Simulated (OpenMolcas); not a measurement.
# C4H6 (Bicyclo[1.1.0]butane) at BHLYP/ANO-RCC-VDZ (DKH2)

Aim: the energy change on altering one bond length of C4H6 (Bicyclo[1.1.0]butane) at BHLYP/ANO-RCC-VDZ (DKH2), from 2 runs. 

The calculation is run with OpenMolcas 26.06.

**What was measured.**

From NIST CCCBDB, for the gas: dipole moment 0.68 D.

How close the calculation comes is told below.

**1. The system as given**

C4H6 has 10 atoms, charge 0, and is taken as a singlet. SMILES: `C1C2CC12`. The coordinates come from a PBE0-D4/def2-TZVP relaxation.

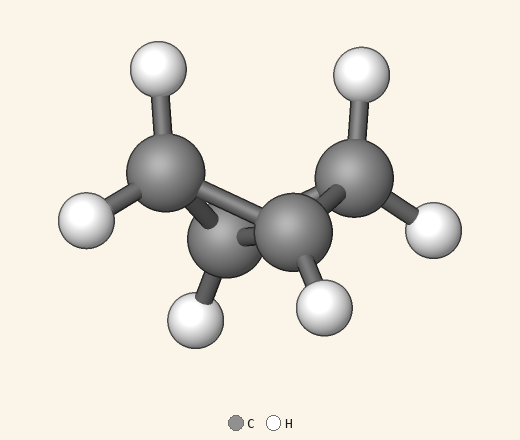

Viewed from a chosen angle; carbon grey, hydrogen white.

**2. The energy at BHLYP/ANO-RCC-VDZ (DKH2)**

Contents of job.input:

```
&gateway
 coord
 10
 angstrom
 C       -0.500360       0.926240      -0.506260
 C       -0.480080      -0.553570      -0.339790
 C        0.234320      -0.614330       0.965540
 C        0.762290       0.222750      -0.147350
 H       -0.581140       1.306650      -1.520300
 H       -0.999060       1.537560       0.247130
 H       -0.700790      -1.335320      -1.047900
 H       -0.206710      -0.123920       1.834450
 H        0.771970      -1.530770       1.190450
 H        1.699560       0.164700      -0.675970
 basis=ANO-RCC-VDZ
 group=NoSym

&seward
 gridinput
 Grid=SG1Grid
 End of Grid

&scf
 ksdft=HYB_GGA_XC_BHANDHLYP
 prorbitals=0
```

Started as:

```sh
$ export MOLCAS_MEM=1860
$ pymolcas job.input > job.log
```

The log of the run:

```text
--- Start Module: gateway ---
[...]
--- Stop Module: gateway /rc=_RC_ALL_IS_WELL_ ---
--- Start Module: seward ---
[...]
      Basis functions           48
--- Stop Module: seward /rc=_RC_ALL_IS_WELL_ ---
[...]
--- Start Module: scf ---
[...]
       Convergence after   9 Iterations
[...]
::    Total KS-DFT energy                            -155.8670959591
[...]
      Total spin, S                                     0.0000000000
[...]
      Total electronic charge=   30.000000
      Total            charge=   -0.000000
[...]
      Dipole Moment (debye):
      Origin of the operator (angstrom)=    0.0033   -0.0038   -0.0057
                   X=  3.6365E-01               Y= -4.2649E-01               Z= -6.2793E-01           Total=  8.4168E-01
      Quadrupole Moment (debye*angstrom):
[...]
--- Stop Module: scf /rc=_RC_ALL_IS_WELL_ ---
[...]
```

It took 5.1 s on 1 thread of Arm Neoverse V1, shared host; peak memory 0.38 GiB.

**3. The distorted shape at the same level**

Contents of job.input:

```
* C4H6 Kohn-Sham DFT

&GATEWAY
 COORD
 10
 angstrom
 C       -0.459969       0.736029       0.000777
 C       -0.439689      -0.743781       0.167247
 C        0.274711      -0.804541       1.472577
 C        0.802681       0.032539       0.359687
 H       -0.581140       1.306650      -1.520300
 H       -0.958669       1.347349       0.754167
 H       -0.660399      -1.525531      -0.540863
 H       -0.166319      -0.314131       2.341487
 H        0.812361      -1.720981       1.697487
 H        1.739951      -0.025511      -0.168933
 BASIS = ANO-RCC-VDZ
 GROUP = NoSym

&SEWARD
 GRIDINPUT
 Grid=SG1Grid
 End of Grid

&SCF
 KSDFT = HYB_GGA_XC_BHANDHLYP
 PRORBITALS = 0
```

Started as:

```sh
$ export MOLCAS_MEM=1860
$ pymolcas job.input > job.log
```

The log of the run:

```text
--- Start Module: gateway ---
[...]
--- Stop Module: gateway /rc=_RC_ALL_IS_WELL_ ---
--- Start Module: seward ---
[...]
      Basis functions           48
--- Stop Module: seward /rc=_RC_ALL_IS_WELL_ ---
[...]
--- Start Module: scf ---
[...]
       Convergence after  10 Iterations
[...]
::    Total KS-DFT energy                            -155.7850602211
[...]
      Total spin, S                                     0.0000000000
[...]
      Total electronic charge=   30.000000
      Total            charge=   -0.000000
[...]
      Dipole Moment (debye):
      Origin of the operator (angstrom)=    0.0429   -0.1905    0.4919
                   X=  4.9731E-01               Y= -7.8273E-01               Z= -5.3541E-02           Total=  9.2890E-01
      Quadrupole Moment (debye*angstrom):
[...]
--- Stop Module: scf /rc=_RC_ALL_IS_WELL_ ---
[...]
```

Run time: 5.1 s. Hardware: 1 thread of Arm Neoverse V1, shared host; peak memory 0.38 GiB.

**4. Outcome**

At BHLYP/ANO-RCC-VDZ (DKH2):

| quantity | value |
| --- | --- |
| first shape: total energy | -155.86710 Eh |
| first shape: dipole moment | 0.84 D |
| first shape: HOMO energy | -8.17 eV |
| first shape: LUMO energy | 1.18 eV |
| first shape: HOMO–LUMO gap | 9.35 eV |
| distorted shape: total energy | -155.78506 Eh |
| distorted shape: dipole moment | 0.93 D |
| distorted shape: HOMO energy | -8.33 eV |
| distorted shape: LUMO energy | 0.37 eV |
| distorted shape: HOMO–LUMO gap | 8.70 eV |
| energy change with the C1–H5 bond stretched from 1.086 to 1.629 Å | 2.232 eV |

With the C1–H5 bond stretched from 1.086 to 1.629 Å the energy rises by 2.23 eV (51 kcal/mol). The first shape isn't relaxed at this level, so the change isn't measured from a minimum. Mulliken charges (first shape) run from -0.14 on C1 to +0.09 on H6. Experiment gives 0.68 D for the dipole moment (NIST CCCBDB), so the computed value is 0.16 D (24 %) too high.
